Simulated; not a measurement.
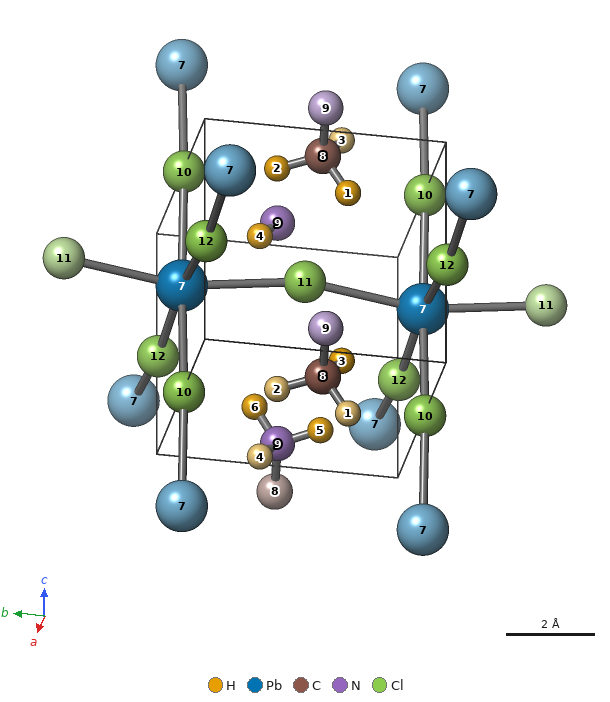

The starting structure (ball-and-stick view of the cell of the calculation, seen at an oblique angle; neighbours outside the cell are drawn fainter; atoms are numbered from 1 in the order of the input).

## PbH₆CNCl₃: geometry relaxation (part 1 of 3)

The run: geometry relaxation of PbH₆CNCl₃ (P1, 12 atoms in the cell). Method and program: DFT, PBEsol, dispersion d3bj, plane waves, PAW, no spin polarisation.

The structure derives from a Materials Project entry. Figures and captions count atoms from 1; the log counts them from 0 in places.

## What the program printed
```
Engine: dft, aarch64-unknown-linux-gnu
Pseudopotentials: kind: paw
Pseudopotential: H, paw, valence charge 1, recommended cutoff 420 eV (normal), H.paw
Pseudopotential: Pb, paw, valence charge 14, recommended cutoff 420 eV (normal), Pb.paw
Pseudopotential: C, paw, valence charge 4, recommended cutoff 420 eV (normal), C.paw
Pseudopotential: N, paw, valence charge 5, recommended cutoff 420 eV (normal), N.paw
Pseudopotential: Cl, paw, valence charge 7, recommended cutoff 420 eV (normal), Cl.paw
Functional definition: PBEsol
  exchange = pbesol_x
  correlation = pbesol_c
Crystal: 12 atoms, lattice volume = 185.424 Å³
Basis set: ecut = 420 eV, 3645 PW (Γ), exchange–correlation on 80×80×80 points (8 copies of the dense FFT grid, shifted against one another)
Bands: 37, of which v1, the nominal top of the filled ones, is band 25 counted from 1 (24 counted from 0)
Symmetry: 1 space group operations
Space group: P1 (ITA 1), of the structure as read, at distance tolerance 5.7e-5 Å
k-points: 36 of 64 (time reversal used)
Non-local potential: H, projectors of the file, l = 0: 2, l = 1: 1
Non-local potential: Pb, projectors of the file, l = 0: 2, l = 1: 2, l = 2: 2, l = 3: 2
Non-local potential: C, projectors of the file, l = 0: 2, l = 1: 2, l = 2: 1
Non-local potential: N, projectors of the file, l = 0: 2, l = 1: 2, l = 2: 1
Non-local potential: Cl, projectors of the file, l = 0: 2, l = 1: 2, l = 2: 2
PAW form: soft (Blöchl's): semilocal exchange-correlation on the pseudo side does not see the compensation charge
PAW frozen core: Pb, regenerated for the run's functional, and the local potential with it (the file was generated under x = pbe(κ = 0.804, μ = 0.2195149727645171), c = pbe(β = 0.06672455060314922))
PAW frozen core: C, regenerated for the run's functional, and the local potential with it (the file was generated under x = pbe(κ = 0.804, μ = 0.2195149727645171), c = pbe(β = 0.06672455060314922))
PAW frozen core: N, regenerated for the run's functional, and the local potential with it (the file was generated under x = pbe(κ = 0.804, μ = 0.2195149727645171), c = pbe(β = 0.06672455060314922))
PAW frozen core: Cl, regenerated for the run's functional, and the local potential with it (the file was generated under x = pbe(κ = 0.804, μ = 0.2195149727645171), c = pbe(β = 0.06672455060314922))
PAW one-centre angular grid: H, 110 points (default); XC on 64 Gauss nodes
PAW one-centre angular grid: Pb, 590 points (default); XC on 64 Gauss nodes
PAW one-centre angular grid: C, 110 points (default); XC on 64 Gauss nodes
PAW one-centre angular grid: N, 110 points (default); XC on 64 Gauss nodes
PAW one-centre angular grid: Cl, 110 points (default); XC on 64 Gauss nodes
Initial density: superposition of atomic densities (neutral atoms: chi_scale 0, normalization atom), corrected by the library's trained network
Initial wavefunctions: pseudopotential atomic-orbital guess
Functional: x = pbesol(κ = 0.804, μ = 0.12345679012345678), c = pbesol(β = 0.046)
SCF iter   1: F=—  HF=-15664.054494 eV  |F-HF|=—  |Δ(HF+E_count)|=         —  Δρ=4.11e-3  dr2=3.53e-2  ethr=1.77e-3  ⟨swp⟩=7.1  Hψ=6874  notcnv=0  defer=20
preconditioner: auto → Resta (q_TF=auto, 2.193 Å⁻¹)  ε∞=2.7  [insulator: Δε(μ)=2.394 eV  Ē_g=15.006 eV  σ=0.020 eV  W_gap=1.00  n_scr=28 (ndim 8)  ℏωp=19.3 eV  f_vac=0.111  D(μ)=0.00/eV (n_scr^D=0)  ε∞_Penn≈2.7]
SCF iter   2: F=—  HF=-15664.047135 eV  |F-HF|=—  |Δ(HF+E_count)|=   7.36e-3  Δρ=1.86e-3  dr2=5.76e-3  ethr=7.06e-5  ⟨swp⟩=2.5  Hψ=2344  notcnv=0  defer=272
SCF iter   3: F=—  HF=-15664.046237 eV  |F-HF|=—  |Δ(HF+E_count)|=   8.99e-4  Δρ=4.43e-4  dr2=5.30e-4  ethr=1.15e-5  ⟨swp⟩=2.0  Hψ=1761  notcnv=0  defer=272
SCF iter   4: F=—  HF=-15664.046288 eV  |F-HF|=—  |Δ(HF+E_count)|=   5.18e-5  Δρ=1.75e-4  dr2=5.56e-5  ethr=1.06e-6  ⟨swp⟩=2.1  Hψ=1892  notcnv=0  defer=272
SCF iter   5: F=—  HF=-15664.046324 eV  |F-HF|=—  |Δ(HF+E_count)|=   3.54e-5  Δρ=6.23e-5  dr2=7.28e-6  ethr=1.11e-7  ⟨swp⟩=2.0  Hψ=1886  notcnv=0  defer=272
SCF iter   6: F=—  HF=-15664.046330 eV  |F-HF|=—  |Δ(HF+E_count)|=   5.95e-6  Δρ=1.26e-5  dr2=3.39e-7  ethr=1.46e-8  ⟨swp⟩=2.0  Hψ=1932  notcnv=0  defer=272
SCF iter   7: F=-15664.046330 eV  HF=-15664.046330 eV  |F-HF|=2.19e-8  |Δ(HF+E_count)|=   6.15e-7  Δρ=3.72e-6  dr2=3.70e-8  ethr=2.00e-10  ⟨swp⟩=12.1  Hψ=8139  notcnv=0
SCF 1 converged in 7 iterations: F = -15664.046330 eV  dr2 = 3.70e-8
  greatest PAW one-centre occupation: 0.982 electrons in one spin orbital (limit 2), on the Pb atom at site 6 (counted from 0), in its partial waves of l = 2
relax step   1: F+E_penalty+E_count = -15664.04633042 eV  Δ(F+E_penalty+E_count) = +0.000e0 eV  max|allowed force component| = 7.201e-1 eV/Å  Δτ_max = 0.0000 Å  P = -0.332 GPa  Ω = 185.424 Å³  (7 SCF iters, dr2 threshold 1.00e-7 eV, accepted)
Crystal: 12 atoms, lattice volume = 183.562 Å³
Basis set: ecut = 420 eV, 3621 PW (Γ), exchange–correlation on 80×80×80 points (8 copies of the dense FFT grid, shifted against one another)
Initial density: handed on by an earlier stage of this run
Initial wavefunctions: those handed on with the density
iter 1 solved again at ethr=1.28e-4 eV; its pass at ethr=3.10e-3 eV (dr2=6.38e-2 eV) is discarded
SCF iter   1: F=—  HF=-15664.382635 eV  |F-HF|=—  |Δ(HF+E_count)|=         —  Δρ=8.17e-3  dr2=6.52e-2  ethr=1.28e-4  ⟨swp⟩=3.3  Hψ=7278  notcnv=0
preconditioner: auto → Resta (q_TF=auto, 2.197 Å⁻¹)  ε∞=2.7  [insulator: Δε(μ)=2.154 eV  Ē_g=15.085 eV  σ=0.020 eV  W_gap=1.00  n_scr=28 (ndim 8)  ℏωp=19.4 eV  f_vac=0.098  D(μ)=0.00/eV (n_scr^D=0)  ε∞_Penn≈2.7]
SCF iter   2: F=—  HF=-15664.367610 eV  |F-HF|=—  |Δ(HF+E_count)|=   1.50e-2  Δρ=3.78e-3  dr2=1.28e-2  ethr=1.28e-4  ⟨swp⟩=2.1  Hψ=2173  notcnv=0
SCF iter   3: F=—  HF=-15664.365433 eV  |F-HF|=—  |Δ(HF+E_count)|=   2.18e-3  Δρ=5.80e-4  dr2=4.83e-4  ethr=2.56e-5  ⟨swp⟩=2.8  Hψ=2402  notcnv=0
SCF iter   4: F=—  HF=-15664.365477 eV  |F-HF|=—  |Δ(HF+E_count)|=   4.35e-5  Δρ=1.70e-4  dr2=5.88e-5  ethr=9.66e-7  ⟨swp⟩=2.0  Hψ=2027  notcnv=0
SCF iter   5: F=—  HF=-15664.365510 eV  |F-HF|=—  |Δ(HF+E_count)|=   3.28e-5  Δρ=6.80e-5  dr2=1.03e-5  ethr=1.18e-7  ⟨swp⟩=2.0  Hψ=2170  notcnv=0
SCF iter   6: F=-15664.365516 eV  HF=-15664.365515 eV  |F-HF|=8.91e-7  |Δ(HF+E_count)|=   5.59e-6  Δρ=1.68e-5  dr2=4.97e-7  ethr=2.40e-9  ⟨swp⟩=6.1  Hψ=6929  notcnv=0
SCF 2 converged in 6 iterations: F = -15664.365516 eV  dr2 = 4.97e-7
  greatest PAW one-centre occupation: 0.983 electrons in one spin orbital (limit 2), on the Pb atom at site 6 (counted from 0), in its partial waves of l = 2
relax step   2: F+E_penalty+E_count = -15664.36551623 eV  Δ(F+E_penalty+E_count) = -3.192e-1 eV  max|allowed force component| = 4.750e-1 eV/Å  Δτ_max = 0.1949 Å  P = -0.426 GPa  Ω = 183.562 Å³  energy of the carried Pulay correction = +1.903e-3 eV  (6 SCF iters, dr2 threshold 1.20e-6 eV, accepted)
Crystal: 12 atoms, lattice volume = 179.269 Å³
Basis set: ecut = 420 eV, 3509 PW (Γ), exchange–correlation on 80×80×80 points (8 copies of the dense FFT grid, shifted against one another)
iter 1 solved again at ethr=1.54e-4 eV; its pass at ethr=3.10e-3 eV (dr2=7.68e-2 eV) is discarded
SCF iter   1: F=—  HF=-15664.577920 eV  |F-HF|=—  |Δ(HF+E_count)|=         —  Δρ=8.97e-3  dr2=7.74e-2  ethr=1.54e-4  ⟨swp⟩=3.1  Hψ=7267  notcnv=0
preconditioner: auto → Resta (q_TF=auto, 2.205 Å⁻¹)  ε∞=2.7  [insulator: Δε(μ)=2.101 eV  Ē_g=15.174 eV  σ=0.020 eV  W_gap=1.00  n_scr=26 (ndim 8)  ℏωp=19.6 eV  f_vac=0.086  D(μ)=0.00/eV (n_scr^D=0)  ε∞_Penn≈2.7]
SCF iter   2: F=—  HF=-15664.560695 eV  |F-HF|=—  |Δ(HF+E_count)|=   1.72e-2  Δρ=4.28e-3  dr2=1.65e-2  ethr=1.54e-4  ⟨swp⟩=2.1  Hψ=2165  notcnv=0
SCF iter   3: F=—  HF=-15664.557783 eV  |F-HF|=—  |Δ(HF+E_count)|=   2.91e-3  Δρ=5.03e-4  dr2=4.27e-4  ethr=3.30e-5  ⟨swp⟩=3.2  Hψ=2573  notcnv=0
SCF iter   4: F=—  HF=-15664.557834 eV  |F-HF|=—  |Δ(HF+E_count)|=   5.10e-5  Δρ=1.72e-4  dr2=6.12e-5  ethr=8.54e-7  ⟨swp⟩=2.0  Hψ=2091  notcnv=0
SCF iter   5: F=—  HF=-15664.557880 eV  |F-HF|=—  |Δ(HF+E_count)|=   4.61e-5  Δρ=8.77e-5  dr2=1.34e-5  ethr=1.22e-7  ⟨swp⟩=2.0  Hψ=2196  notcnv=0
SCF iter   6: F=-15664.557885 eV  HF=-15664.557884 eV  |F-HF|=1.14e-6  |Δ(HF+E_count)|=   3.55e-6  Δρ=1.85e-5  dr2=6.08e-7  ethr=2.40e-9  ⟨swp⟩=6.7  Hψ=7108  notcnv=0
SCF 3 converged in 6 iterations: F = -15664.557885 eV  dr2 = 6.08e-7
relax step   3: F+E_penalty+E_count = -15664.55788469 eV  Δ(F+E_penalty+E_count) = -1.924e-1 eV  max|allowed force component| = 2.940e-1 eV/Å  Δτ_max = 0.1953 Å  P = -0.110 GPa  Ω = 179.269 Å³  energy of the carried Pulay correction = +6.366e-3 eV  (6 SCF iters, dr2 threshold 1.20e-6 eV, accepted)
Crystal: 12 atoms, lattice volume = 176.116 Å³
Basis set: ecut = 420 eV, 3457 PW (Γ), exchange–correlation on 80×80×80 points (8 copies of the dense FFT grid, shifted against one another)
iter 1 solved again at ethr=2.48e-4 eV; its pass at ethr=3.10e-3 eV (dr2=1.24e-1 eV) is discarded
SCF iter   1: F=—  HF=-15664.721447 eV  |F-HF|=—  |Δ(HF+E_count)|=         —  Δρ=1.16e-2  dr2=1.26e-1  ethr=2.48e-4  ⟨swp⟩=3.0  Hψ=7134  notcnv=0
preconditioner: auto → Resta (q_TF=auto, 2.212 Å⁻¹)  ε∞=2.7  [insulator: Δε(μ)=2.297 eV  Ē_g=15.237 eV  σ=0.020 eV  W_gap=1.00  n_scr=26 (ndim 8)  ℏωp=19.8 eV  f_vac=0.079  D(μ)=0.00/eV (n_scr^D=0)  ε∞_Penn≈2.7]
SCF iter   2: F=—  HF=-15664.692645 eV  |F-HF|=—  |Δ(HF+E_count)|=   2.88e-2  Δρ=5.49e-3  dr2=2.67e-2  ethr=2.48e-4  ⟨swp⟩=2.2  Hψ=2174  notcnv=0
SCF iter   3: F=—  HF=-15664.687385 eV  |F-HF|=—  |Δ(HF+E_count)|=   5.26e-3  Δρ=6.61e-4  dr2=6.81e-4  ethr=5.35e-5  ⟨swp⟩=3.2  Hψ=2606  notcnv=0
SCF iter   4: F=—  HF=-15664.687394 eV  |F-HF|=—  |Δ(HF+E_count)|=   8.95e-6  Δρ=2.17e-4  dr2=8.69e-5  ethr=1.36e-6  ⟨swp⟩=2.0  Hψ=2080  notcnv=0
SCF iter   5: F=—  HF=-15664.687446 eV  |F-HF|=—  |Δ(HF+E_count)|=   5.21e-5  Δρ=1.01e-4  dr2=1.78e-5  ethr=1.74e-7  ⟨swp⟩=2.0  Hψ=2086  notcnv=0
SCF iter   6: F=-15664.687454 eV  HF=-15664.687452 eV  |F-HF|=1.48e-6  |Δ(HF+E_count)|=   6.01e-6  Δρ=2.10e-5  dr2=8.04e-7  ethr=2.40e-9  ⟨swp⟩=7.8  Hψ=7581  notcnv=0
SCF 4 converged in 6 iterations: F = -15664.687454 eV  dr2 = 8.04e-7
relax step   4: F+E_penalty+E_count = -15664.68745377 eV  Δ(F+E_penalty+E_count) = -1.296e-1 eV  max|allowed force component| = 1.758e-1 eV/Å  Δτ_max = 0.1949 Å  P = +0.059 GPa  Ω = 176.116 Å³  energy of the carried Pulay correction = +9.710e-3 eV  (6 SCF iters, dr2 threshold 1.20e-6 eV, accepted)
Crystal: 12 atoms, lattice volume = 174.902 Å³
Basis set: ecut = 420 eV, 3427 PW (Γ), exchange–correlation on 80×80×80 points (8 copies of the dense FFT grid, shifted against one another)
iter 1 solved again at ethr=2.62e-4 eV; its pass at ethr=3.10e-3 eV (dr2=1.31e-1 eV) is discarded
SCF iter   1: F=—  HF=-15664.784402 eV  |F-HF|=—  |Δ(HF+E_count)|=         —  Δρ=1.18e-2  dr2=1.36e-1  ethr=2.62e-4  ⟨swp⟩=3.1  Hψ=7190  notcnv=0
preconditioner: auto → Resta (q_TF=auto, 2.214 Å⁻¹)  ε∞=2.7  [insulator: Δε(μ)=2.452 eV  Ē_g=15.272 eV  σ=0.020 eV  W_gap=1.00  n_scr=26 (ndim 8)  ℏωp=19.9 eV  f_vac=0.073  D(μ)=0.00/eV (n_scr^D=0)  ε∞_Penn≈2.7]
SCF iter   2: F=—  HF=-15664.753097 eV  |F-HF|=—  |Δ(HF+E_count)|=   3.13e-2  Δρ=5.51e-3  dr2=2.71e-2  ethr=2.62e-4  ⟨swp⟩=2.1  Hψ=2175  notcnv=0
SCF iter   3: F=—  HF=-15664.747658 eV  |F-HF|=—  |Δ(HF+E_count)|=   5.44e-3  Δρ=7.74e-4  dr2=8.42e-4  ethr=5.42e-5  ⟨swp⟩=3.3  Hψ=2599  notcnv=0
SCF iter   4: F=—  HF=-15664.747653 eV  |F-HF|=—  |Δ(HF+E_count)|=   5.93e-6  Δρ=2.17e-4  dr2=8.11e-5  ethr=1.68e-6  ⟨swp⟩=2.0  Hψ=1924  notcnv=0
SCF iter   5: F=—  HF=-15664.747697 eV  |F-HF|=—  |Δ(HF+E_count)|=   4.44e-5  Δρ=9.12e-5  dr2=1.52e-5  ethr=1.62e-7  ⟨swp⟩=2.0  Hψ=2188  notcnv=0
SCF iter   6: F=-15664.747704 eV  HF=-15664.747703 eV  |F-HF|=1.18e-6  |Δ(HF+E_count)|=   6.18e-6  Δρ=2.23e-5  dr2=8.95e-7  ethr=2.40e-9  ⟨swp⟩=6.5  Hψ=7127  notcnv=0
SCF 5 converged in 6 iterations: F = -15664.747704 eV  dr2 = 8.95e-7
relax step   5: F+E_penalty+E_count = -15664.74770424 eV  Δ(F+E_penalty+E_count) = -6.025e-2 eV  max|allowed force component| = 1.381e-1 eV/Å  Δτ_max = 0.1946 Å  P = +0.112 GPa  Ω = 174.902 Å³  energy of the carried Pulay correction = +1.101e-2 eV  (6 SCF iters, dr2 threshold 1.20e-6 eV, accepted)
Crystal: 12 atoms, lattice volume = 176.115 Å³
Basis set: ecut = 420 eV, 3455 PW (Γ), exchange–correlation on 80×80×80 points (8 copies of the dense FFT grid, shifted against one another)
iter 1 solved again at ethr=3.47e-4 eV; its pass at ethr=3.10e-3 eV (dr2=1.74e-1 eV) is discarded
SCF iter   1: F=—  HF=-15664.807988 eV  |F-HF|=—  |Δ(HF+E_count)|=         —  Δρ=1.39e-2  dr2=1.79e-1  ethr=3.47e-4  ⟨swp⟩=2.9  Hψ=7234  notcnv=0
preconditioner: auto → Resta (q_TF=auto, 2.212 Å⁻¹)  ε∞=2.7  [insulator: Δε(μ)=2.332 eV  Ē_g=15.294 eV  σ=0.020 eV  W_gap=1.00  n_scr=26 (ndim 8)  ℏωp=19.8 eV  f_vac=0.080  D(μ)=0.00/eV (n_scr^D=0)  ε∞_Penn≈2.7]
SCF iter   2: F=—  HF=-15664.774897 eV  |F-HF|=—  |Δ(HF+E_count)|=   3.31e-2  Δρ=6.65e-3  dr2=3.45e-2  ethr=3.47e-4  ⟨swp⟩=2.2  Hψ=2161  notcnv=0
SCF iter   3: F=—  HF=-15664.771586 eV  |F-HF|=—  |Δ(HF+E_count)|=   3.31e-3  Δρ=9.26e-4  dr2=9.10e-4  ethr=6.90e-5  ⟨swp⟩=3.1  Hψ=2443  notcnv=0
SCF iter   4: F=—  HF=-15664.771859 eV  |F-HF|=—  |Δ(HF+E_count)|=   2.74e-4  Δρ=2.02e-4  dr2=9.07e-5  ethr=1.82e-6  ⟨swp⟩=2.8  Hψ=2299  notcnv=0  defer=1
SCF iter   5: F=—  HF=-15664.771925 eV  |F-HF|=—  |Δ(HF+E_count)|=   6.59e-5  Δρ=6.78e-5  dr2=9.06e-6  ethr=1.81e-7  ⟨swp⟩=2.2  Hψ=1967  notcnv=0  defer=1
SCF iter   6: F=—  HF=-15664.771931 eV  |F-HF|=—  |Δ(HF+E_count)|=   5.69e-6  Δρ=3.56e-5  dr2=2.08e-6  ethr=2.38e-9  ⟨swp⟩=8.6  Hψ=7391  notcnv=0
SCF iter   7: F=-15664.771931 eV  HF=-15664.771931 eV  |F-HF|=8.08e-8  |Δ(HF+E_count)|=   3.32e-7  Δρ=5.79e-6  dr2=5.95e-8  ethr=2.38e-9  ⟨swp⟩=5.6  Hψ=5493  notcnv=0
SCF 6 converged in 7 iterations: F = -15664.771931 eV  dr2 = 5.95e-8
relax step   6: F+E_penalty+E_count = -15664.77193143 eV  Δ(F+E_penalty+E_count) = -2.423e-2 eV  max|allowed force component| = 2.626e-1 eV/Å  Δτ_max = 0.2000 Å  P = +0.117 GPa  Ω = 176.115 Å³  energy of the carried Pulay correction = +9.711e-3 eV  (7 SCF iters, dr2 threshold 1.19e-6 eV, accepted)
```

Time and hardware: the run behind this (12 atoms in its input) took 2.3 min of wall time on 2 threads of Arm Neoverse V1, with a peak memory of 0.54 GiB. Command: `dft run input.yaml --threads 2 --pin off --max-ram 5120MiB --backend cpu --events-out ev --progress --plain --runs-dir out`. The host was shared, so the time is rough. The program was a development build.
